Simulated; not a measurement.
# Single-point calculation, with input and output: AlN

The run: single-point calculation of AlN (Fm-3m, 2 atoms in the cell). Method and program: DFT PBE, scalar-relativistic, plane waves, PAW, no spin polarisation.

The structure was made by swapping elements on the sites of another compound; it need not be a known phase. It belongs to a series of runs on one base structure; here: band edges sought over the zone. Figures and captions count atoms from 1; the log counts them from 0 in places.

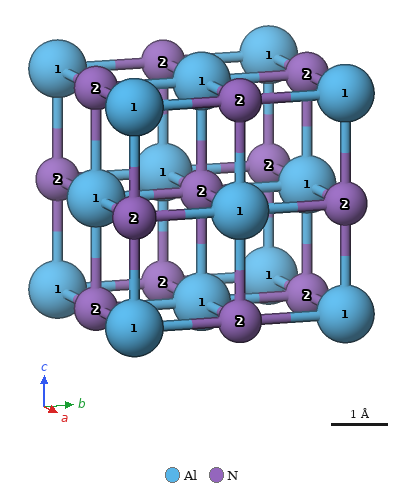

*The input geometry (ball-and-stick view of the cell 4 times as large as that of the calculation, set on its symmetry axes, seen at an oblique angle; atoms are numbered from 1 in the order of the input).*

The input
```yaml
crystal:
  lattice:
    - [0.0, 2.0350196558, 2.0350196558]
    - [2.0350196558, 0.0, 2.0350196558]
    - [2.0350196558, 2.0350196558, 0.0]
  atoms:
    - { symbol: Al, position: [0.0, 0.0, 0.0] }
    - { symbol: "N", position: [0.5, 0.5, 0.5] }
basis:
  ecutwfc: 420
kpoints:
  mp_grid: { grid: [10, 10, 10] }
  band_path: { path: [VBM, CBM], npoints: 2 }
hamiltonian:
  xc: pbe
scf:
  occupations: { method: gaussian, width: 0.02 }
output:
  forces: true
  stress: true
  eigenvalues: true
checkpoint:
  read: start.run
  write: ck
  compress: false
  write_wavefunctions: false
  write_every: 100000
```

Hardware: 1 thread of Intel Xeon @ 2.50GHz (Skylake/Cascade Lake), 189 GiB of memory available, shared host.

Run as:
```bash
dft run input.yaml --threads 1 --pin off --max-ram 2560MiB --backend cpu --events-out ev --progress --plain --runs-dir out
```

The program's output
```
Engine: dft, x86_64-unknown-linux-gnu
Pseudopotentials: kind: paw
Pseudopotential: Al, paw, valence charge 3, recommended cutoff 420 eV (normal), Al.paw
Pseudopotential: N, paw, valence charge 5, recommended cutoff 420 eV (normal), N.paw
Functional definition: PBE
  parameter kappa = 0.804
  parameter beta = 0.06672455060314922
  exchange = pbe_x(kappa = kappa, mu = beta*pi^2/3)
  correlation = pbe_c(beta = beta)
Crystal: 2 atoms, lattice volume = 16.855 Å³
Basis set: ecut = 420 eV, 331 PW (Γ), exchange–correlation on 40×40×40 points (8 copies of the dense FFT grid, shifted against one another)
Bands: 8, of which v1, the nominal top of the filled ones, is band 4 counted from 1 (3 counted from 0)
Symmetry: 48 space group operations
Space group: Fm-3m (ITA 225), of the structure as read, at distance tolerance 2.6e-5 Å
k-points: 47 of 1000
Non-local potential: Al, projectors of the file, l = 0: 2, l = 1: 2, l = 2: 1
Non-local potential: N, projectors of the file, l = 0: 2, l = 1: 2, l = 2: 1
PAW form: soft (Blöchl's): semilocal exchange-correlation on the pseudo side does not see the compensation charge
PAW one-centre angular grid: Al, 110 points (default); XC on 64 Gauss nodes
PAW one-centre angular grid: N, 110 points (default); XC on 64 Gauss nodes
Initial density: read from a saved state, or passed on in memory by an earlier SCF of this step, an earlier step, the calling program or the single point that the run made first
Initial wavefunctions: pseudopotential atomic-orbital guess
Functional: x = pbe(κ = 0.804, μ = 0.2195149727645171), c = pbe(β = 0.06672455060314922)
iter 1 solved again at ethr=1.56e-8 eV; its pass at ethr=3.10e-3 eV (dr2=1.25e-6 eV) is discarded
SCF iter   1: F=—  HF=-923.916725 eV  |F-HF|=—  |Δ(HF+E_count)|=         —  Δρ=2.61e-7  dr2=4.77e-12  ethr=1.56e-8  ⟨swp⟩=3.3  Hψ=3797  notcnv=0
eigensolver tolerance schedule: the retry pair's looser diagonalisation over-reported the residual by 262020.04 of it (diagonalisation noise at an unbounded share of the residual, at the tolerance the schedule requests for it); recorded, not acted on — ethr = c·dr2/N_el stays at c = 1.0e-1
preconditioner: auto → none  [insulator: Δε(μ)=4.439 eV  Ē_g=16.580 eV  σ=0.020 eV  W_gap=1.00  n_scr=0 (ndim 8)  ℏωp=25.6 eV  f_vac=0.000  D(μ)=0.00/eV (n_scr^D=0)  ε∞_Penn≈3.4]
SCF iter   2: F=-923.916725 eV  HF=-923.916725 eV  |F-HF|=1.59e-12  |Δ(HF+E_count)|=  4.27e-10  Δρ=1.27e-7  dr2=4.97e-13  ethr=1.00e-12  ⟨swp⟩=4.0  Hψ=1413  notcnv=0
SCF 1 converged in 2 iterations: F = -923.916725 eV  dr2 = 4.97e-13
  greatest PAW one-centre occupation: 0.784 electrons in one spin orbital (limit 2), on the N atom at site 1 (counted from 0), in its partial waves of l = 0
NSCF: frozen V_eff on 16 k-points
NSCF: frozen V_eff on 16 k-points
NSCF: frozen V_eff on 16 k-points
NSCF: frozen V_eff on 7 k-points
NSCF: frozen V_eff on 5 k-points
NSCF: frozen V_eff on 5 k-points
NSCF: frozen V_eff on 5 k-points
NSCF: frozen V_eff on 5 k-points
NSCF: frozen V_eff on 5 k-points
NSCF: frozen V_eff on 3 k-points
SCF converged after 2 iterations
Free energy (F): -923.916725 eV
Harris-Foulkes:  -923.916725 eV  (|F-HF|=1.59e-12)
Internal energy: -923.916725 eV  (E = F + TS)
E sigma→0 (E₀):  -923.916725 eV
Fermi energy:    13.168425 eV
--- Per-component energies (eV) ---
  E_band       = 37.220433
  E_kinetic    = 162.026647
  E_local      = -171.141512  (includes V_loc(G=0)·N_el)
  E_nonlocal   = 54.100318
  E_hartree    = 62.323342
  E_xc         = -102.924871
  E_vxc        = -109.567906  (∫ρ·V_xc dr)
  E_paw        = -594.711067  (= ΣΔE_a)
  E_vpaw       = -22.843893  (= ΣTr[D̂ρ^β])
  E_aug_tail   = 0.000098  (compensation charges beyond the density's cutoff)
  E_ewald      = -333.589680
  E_smearing   = -0.000000  (= −TS)
  E_closure    = 0.000000  (closes the sum)
  Σ components = -923.916725   (vs F -923.916725, Δ=0.00e0)
--- Forces (eV/Å), atoms counted from 1 ---
  atom   1  Al    -0.00000000     0.00000000    -0.00000000
  atom   2  N      0.00000000    -0.00000000    -0.00000000
  max |Σ_I F_I| component: 1.58e-29 eV/Å
--- Stress (GPa, compression-positive) ---
        0.094674       0.000000       0.000000
        0.000000       0.094674      -0.000000
        0.000000       0.000000       0.094674
  P = ⅓ Tr σ = 0.0947 GPa (0.947 kbar)
--- Band table (eV; the first three rows and the last of 47) ---
  k-point 0: bands = ["-6.4108", "10.9489", "10.9489", "10.9489", "16.3344", "22.9939", "22.9939", "22.9939"]
  k-point 1: bands = ["-6.2098", "9.9309", "10.8304", "10.8304", "16.9763", "22.1120", "23.2847", "23.2847"]
  k-point 2: bands = ["-5.6256", "7.8132", "10.5428", "10.5428", "17.6723", "21.5828", "23.4455", "23.4455"]
  k-point 46: bands = ["-2.1509", "4.7851", "6.0318", "7.1860", "18.3585", "20.1545", "22.7579", "23.5651"]
```

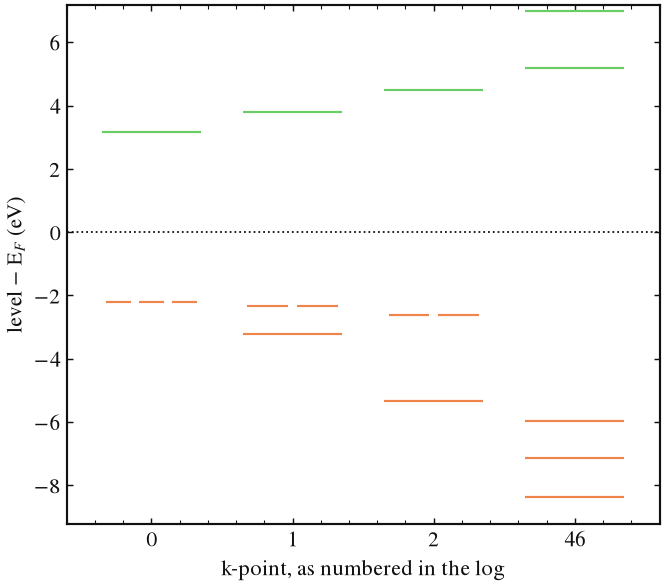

*Kohn–Sham levels near the Fermi level (dotted) at the few k-points that the log prints; levels within 0.02 eV of each other stand side by side.*

Among these points the highest filled and lowest empty levels are 5.39 eV apart; the gap on the full mesh, 4.44 eV, has an edge at a point that isn't printed.

Key numbers

- outcome: converged
- space group (tolerance 0.01 Å): Fm-3m (225)
- electrons treated: 8
- free energy: −923.9167 eV
- Fermi energy: 13.168 eV
- gap on the k-point mesh: 4.44 eV
- gap on the band path: 4.44 eV
- pressure: 0.09 GPa
- largest force (length of the vector): under 0.001 eV/Å
- wall time: 3.3 s
- peak memory: 0.28 GiB
